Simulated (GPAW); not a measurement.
# Band structure of NH₄Br

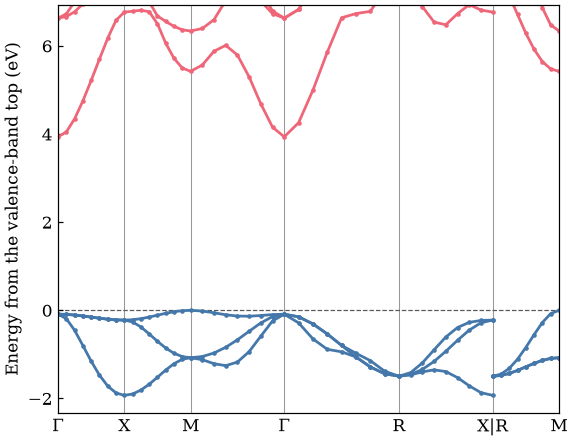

NH₄Br (space group P4̄3m, No. 215), a = 4.000 Å. The bands below were computed with LDA in GPAW (a plane-wave cutoff of 600 eV). Dots are the computed points. Zero is the top of the valence band.

On the lines shown, the highest filled state is at M, the lowest empty one at Γ. That makes an indirect gap of 3.94 eV. Vertical transitions start at 4.02 eV, at Γ. The top valence bands (3 of them) reach down to −1.9 eV. LDA as a rule gives too small a gap, so the measured one is probably larger. The run leaves out spin–orbit coupling, which splits some of these bands by up to a few tenths of an eV.

| point | highest filled (eV) | lowest empty (eV) | difference (eV) |
| --- | --- | --- | --- |
| Γ | −0.09 | 3.94 | 4.02 |
| X | −0.22 | 6.77 | 6.99 |
| M | 0.00 | 5.42 | 5.42 |
| R | −1.49 | 7.62 | 9.12 |

Some of these levels lie outside the frame of the plot.

Wall times in the study that this comes from, which may hold more runs than are used here (GPAW, LDA, H4BrN, 6 atoms, cutoff 600 eV), all on 4 MPI ranks of Arm Neoverse V2, shared host:

| run | k-mesh | wall time |
| --- | --- | --- |
| SCF | 6×6×6 | 5.2 s |
| bands | – | 7 s |

Each time is that of one step. Some steps read the files of earlier runs, which need not all be listed here.
